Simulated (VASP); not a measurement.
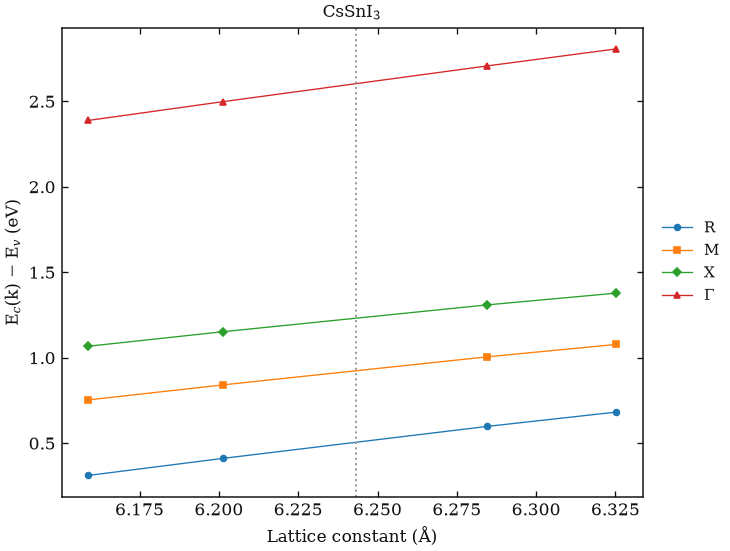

Lowest conduction level at each named k point, counted from the valence-band top at R. One run is left out (dotted line).

System: cubic perovskite-type CsSnI3, space group Pm-3m, 5 atoms in the cell. The cell is scaled uniformly. Computed with VASP: r2SCAN, VASP PAW PBE potentials, release 64 (Cs_sv, I, Sn_d), no spin polarisation, no spin-orbit coupling, 4×4×4 k mesh, 520 eV cutoff, Gaussian smearing of 0.02 eV.

| cell | R (eV) | M (eV) | X (eV) | Γ (eV) |
| --- | --- | --- | --- | --- |
| a = 6.159 Å | 0.31 | 0.75 | 1.07 | 2.39 |
| a = 6.201 Å | 0.41 | 0.84 | 1.15 | 2.50 |
| a = 6.284 Å | 0.60 | 1.00 | 1.31 | 2.71 |
| a = 6.325 Å | 0.68 | 1.08 | 1.38 | 2.81 |

Q: Estimate the values at a = 6.243 Å.

A: Fits through the other points against the logarithm of the volume give 0.50 eV at R, 0.92 eV at M, 1.23 eV at X and 2.60 eV at Γ (straight lines). The run itself gives 0.51, 0.93, 1.23 and 2.60 eV, within 0.01 eV of the estimates.

The PAW data sets were made with another functional. The cell was measured hot, at 500 K. LDA, GGA and most meta-GGA functionals understate gaps. CsSnI3 is cubic only at high temperature; at room temperature it is distorted. Spin-orbit coupling is left out, which matters for I and Sn.

Run times: 5 timed runs behind this (r2SCAN equation of state; inputs of 5 atoms) needed 88 to 98 s of wall time each (median 92 s), on 2 MPI ranks of Intel Xeon 6975P-C (Granite Rapids). Launch command: `mpirun -np 2 vasp_std > vasp.out`. The hosts were shared, so the times are rough.
